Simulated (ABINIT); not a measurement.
# A GW chain in ABINIT: AgBr (F-43m), part 3 of 3

Wanted: ground state, empty states, screening and self-energy for AgBr (F-43m).

ABINIT 10.8.3; LDA and many-body steps on it, plane waves. Known limits of the many-body steps: not at the basis limit; d shell near the gap, gap tends to lie low; no spin-orbit coupling; coarse k mesh.

So far. Step 4 (Empty states on the mesh, 4×4×4 mesh, 51 bands): On this mesh the gap is 0.786 eV. Step 5 (Screening, 4×4×4 mesh, 47 bands, screening to 87.1 eV): Local fields lower ε∞ by 4 %.

## 6. Self-energy, 4×4×4 mesh, 47 bands, screening to 87.1 eV

The self-energy is evaluated for the states that the input lists, and the levels follow from it, in one-shot runs by the linearised quasiparticle equation.

This step: G0W0 on LDA, plane waves, norm-conserving pseudopotentials.

run.abi reads:

```
acell 3*1.0 Angstrom
rprim 
  -0.000000000000 3.119896340000 3.119896340000
  3.119896340000 -0.000000000000 3.119896340000
  3.119896340000 3.119896340000 -0.000000000000
ntypat 2
znucl 47 35
natom 2
typat 1 2
xred 
  0.000000000000 0.000000000000 0.000000000000
  0.750000000000 0.750000000000 0.750000000000
pp_dirpath "pseudos"
pseudos "Ag.upf, Br.upf"
ecut 39
ngkpt 4 4 4
nshiftk 1
shiftk 0 0 0
kptopt 1
chksymbreak 0
istwfk *1
occopt 1
irdwfk 1
optdriver 4
nband 47
gwcalctyp 0
ecutsigx 39
symsigma 1
nkptgw 1
kptgw 
  0.0000000000 0.0000000000 0.0000000000
bdgw 
  11 17
ecuteps 3.2
irdscr 1
ppmodel 1
indata_prefix "in"
outdata_prefix "out"
tmpdata_prefix "tmp"
```

Command:

```
$ OMP_NUM_THREADS=1 mpirun -n 4 abinit run.abi > log
```

Numbers of over 12 decimals in the logs are rounded to 6 here.

Output:

```text
.Version 10.8.3 of ABINIT. v10.8.2 released Aug 2026.

 Symmetries : space group F-4 3 m (#216); Bravais cF (face-center cubic)
[... echo of the input left out ...]
== DATASET  1 ==================================================================
-   mpi_nproc: 4, omp_nthreads: 1 (-1 if OMP is not activated)

--- !DatasetInfo
iteration_state: {dtset: 1, }
dimensions: {natom: 2, nkpt: 8, mband: 47, nsppol: 1, nspinor: 1, nspden: 1, mpw: 4801, }
cutoff_energies: {ecut:  39.0, pawecutdg:  -1.0, }
electrons: {nelect:   2.60000000E+01, charge:   0.00000000E+00, occopt:   1.00000000E+00, tsmear:   1.00000000E-02, }

 SIGMA: Calculation of the GW corrections

 Based on a program developped by R.W. Godby, V. Olevano, G. Onida, and L. Reining.
 Incorporated in ABINIT by V. Olevano, G.-M. Rignanese, and M. Torrent.
.Using double precision arithmetic ; gwpc =  8

[... cell and pseudopotentials left out ...]
--------------------------------------------------------------------------------

 ==== K-mesh for the wavefunctions ====
 Number of points in the irreducible wedge :     8
[... list of points left out ...]
 Together with 24 symmetry operations and time-reversal symmetry
 yields    64 points in the full Brillouin Zone.

 ==== Q-mesh for screening function ====
 Number of points in the irreducible wedge :     8
[... list of points left out ...]
 Together with 24 symmetry operations and time-reversal symmetry
 yields    64 points in the full Brillouin Zone.

 vcoul_init : cutoff-mode = AUXILIARY_FUNCTION
 q-points for optical limit:   1
     1)      0.000010    0.000020    0.000030
 setmesh: FFT mesh size selected  =    48x   48x   48
          total number of points  =       110592

 Number of electrons calculated from density =   26.0000; Expected =   26.0000
 average of density, n =  0.063435
 r_s =    1.5555
 omega_plasma =   24.2951 [eV]

 === KS Band Gaps ===
  >>>> For spin  1
   Minimum direct gap =   0.7856 [eV], located at k-point      :   0.0000  0.0000  0.0000
   Fundamental gap    =   0.7856 [eV], Top of valence bands at :   0.0000  0.0000  0.0000
                                       Bottom of conduction at :   0.0000  0.0000  0.0000
 SIGMA fundamental parameters:
 PLASMON POLE MODEL  1
 number of plane-waves for SigmaX                 4693
 number of plane-waves for SigmaC and W            113
 number of plane-waves for wavefunctions          4693
 number of bands                                    47
 number of independent spin polarizations            1
 number of spinorial components                      1
 number of k-points in IBZ                           8
 number of q-points in IBZ                           8
 number of symmetry operations                      24
 number of k-points in BZ                           64
 number of q-points in BZ                           64
 number of frequencies for dSigma/dE                 9
 frequency step for dSigma/dE [eV]                0.25
 number of omega for Sigma on real axis              0
 max omega for Sigma on real axis  [eV]           0.00
 zcut for avoiding poles [eV]                     0.10

 EPSILON^-1 parameters (SCR file):
 dimension of the eps^-1 matrix on file            113
 dimension of the eps^-1 matrix used               113
 number of plane-waves for wavefunctions          4693
 number of bands                                    47
 number of q-points in IBZ                           8
 number of frequencies                               2
 number of real frequencies                          1
 number of imag frequencies                          1

 matrix elements of self-energy operator (all in [eV])

 Perturbative Calculation

--- !SelfEnergy_ee
iteration_state: {dtset: 1, }
kpoint     : [   0.000,    0.000,    0.000, ]
spin       : 1
KS_gap     :    0.786
QP_gap     :    2.088
Delta_QP_KS:    1.302
data: !SigmaeeData |
     Band     E0 <VxcDFT>   SigX SigC(E0)      Z dSigC/dE  Sig(E)    E-E0       E
       11   2.144 -19.375 -23.809   3.893   0.782  -0.279 -19.797  -0.422   1.722
       12   2.144 -19.375 -23.809   3.893   0.782  -0.279 -19.797  -0.422   1.722
       13   2.144 -19.375 -23.809   3.893   0.782  -0.279 -19.797  -0.422   1.722
       14   2.929  -9.668  -5.372  -3.222   0.819  -0.220  -8.788   0.880   3.810
       15   9.212 -10.004  -4.965  -3.688   0.814  -0.229  -8.905   1.099  10.310
       16   9.212 -10.004  -4.965  -3.688   0.814  -0.229  -8.905   1.099  10.310
       17   9.212 -10.004  -4.965  -3.688   0.814  -0.229  -8.905   1.099  10.310

== END DATASET(S) ==============================================================
================================================================================

 -outvars: echo values of variables after computation  --------
           etotal      0.0000000000E+00
            nband          47
             nkpt           8
          spgroup         216
 [... the other variables as echoed above ...]

 Calculation completed.
```

Elapsed: 3.6 s, on 4 MPI ranks of Arm Neoverse V1, shared host; peak memory 0.59 GiB.

This step gave:

```
G0W0 gap on the points computed              : 2.088 eV
starting gap on the mesh                     : 0.7856 eV
k of the valence top                         : 0, 0, 0
k of the conduction bottom                   : 0, 0, 0
Z at the valence top                         : 0.782
Z at the conduction bottom                   : 0.819
least direct G0W0 gap on the computed points : 2.088 eV
```

The gap on the mesh goes from 0.79 eV to 2.09 eV, a correction of +1.30 eV.

Limits: finite bands, cutoff and mesh; d shell near the gap, gap tends to lie low; no spin-orbit coupling; coarse k mesh. v1 is the top filled band, c1 the lowest empty one. The levels before and after the correction (eV, zero at the valence-band top of each column):

```csv
,conduction bottom,valence top
Kohn-Sham,0.79,0.00
G0W0,2.09,0.00
```

```csv
,level,energy (eV)
Kohn-Sham,Γ v3-v1,0.000
Kohn-Sham,Γ c1,0.786
Kohn-Sham,Γ c2-c4,7.068
G0W0,Γ v3-v1,0.000
G0W0,Γ c1,2.088
G0W0,Γ c2-c4,8.588
```

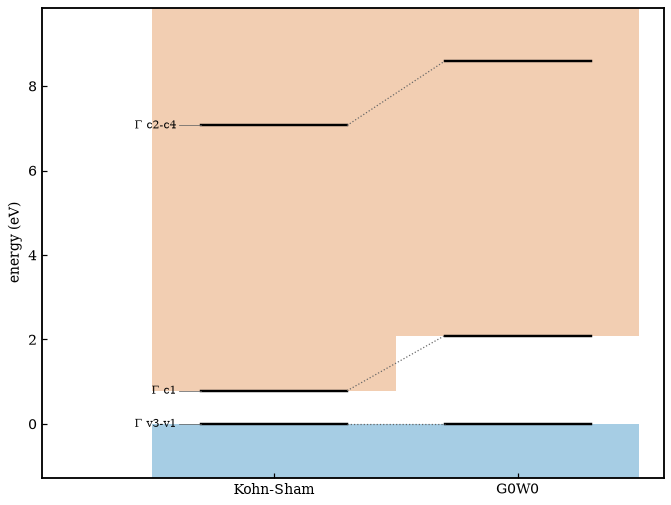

Levels before and after the correction. Shaded: valence and conduction bands.

## 7. Where the time went

Times are wall times on 4 MPI ranks of Arm Neoverse V1, shared host, good to a factor of about two.

```csv
step,time,share,memory (GiB)
ground state,14 s,24 %,0.35
bands along the symmetry lines,18 s,30 %,0.34
empty states on the mesh,12 s,20 %,0.3
screening,12 s,20 %,0.68
self-energy,3.6 s,6 %,0.59
```

## 8. Summary of results

| Item | Value |
| --- | --- |
| LDA gap | 0.79 eV, direct |
| G0W0 gap on the mesh | 2.09 eV |
| GW settings | 4×4×4 mesh, 47 bands, screening to 87.1 eV, Godby-Needs plasmon pole |
| known limits | not at the basis limit; d shell near the gap, gap tends to lie low; no spin-orbit coupling; coarse k mesh |

**Reading.** G0W0 moves the gap on the mesh from 0.79 eV to 2.09 eV (+1.30 eV), with Z of 0.78 and 0.82 at the edges. Local fields lower the RPA ε∞ on this mesh from 11.28 to 10.80. Only 1 of the mesh's irreducible points was corrected, so a valley elsewhere could overtake. Bands and cutoff are finite, so the gap is not at the basis limit. The miss can reach some tenths of an eV and take either sign; the mesh is an error of its own. In the G0W0 run levels were corrected at 1 k point alone, so a gap called «on the mesh» is the least over those, and an edge elsewhere would be missed. The 4×4×4 mesh is coarse for this cell, which bears on the long-range parts of exchange and screening. A d shell, filled or nearly so, lies near the gap. One-shot GW converges very slowly in bands there, not always from below, and on a semilocal start the gap tends to come out low; starts rich in exact exchange can overshoot instead. The many-body steps are scalar-relativistic: spin-orbit coupling is not in them.

[Paths, hosts, dates, memory and timing lines, banners, echoed tables and standing remarks are left out of the program output.]

[Logs are printed without paths, hosts, clocks, repeated set-up lines and the standing remarks that a program may print on its own settings, such as how far it seeks lower states.]

[Runs of the session that timed out or met a known fault of the program may be left out.]

[Hosts, paths, dates, database ids (printed as entryN), source tags and the programs' standing remarks are cut or masked in the printed files.]

[G0W0 gaps are taken among the corrected bands and points alone; a level outside them can change the order at an edge.]

[Where the unnamed code stands beside ABINIT at settings called matched, ABINIT's density can come from a denser mesh and the files from another edition; pairs whose starting gaps differed by over 0.03 eV were left out, so agreement reads better than it is.]
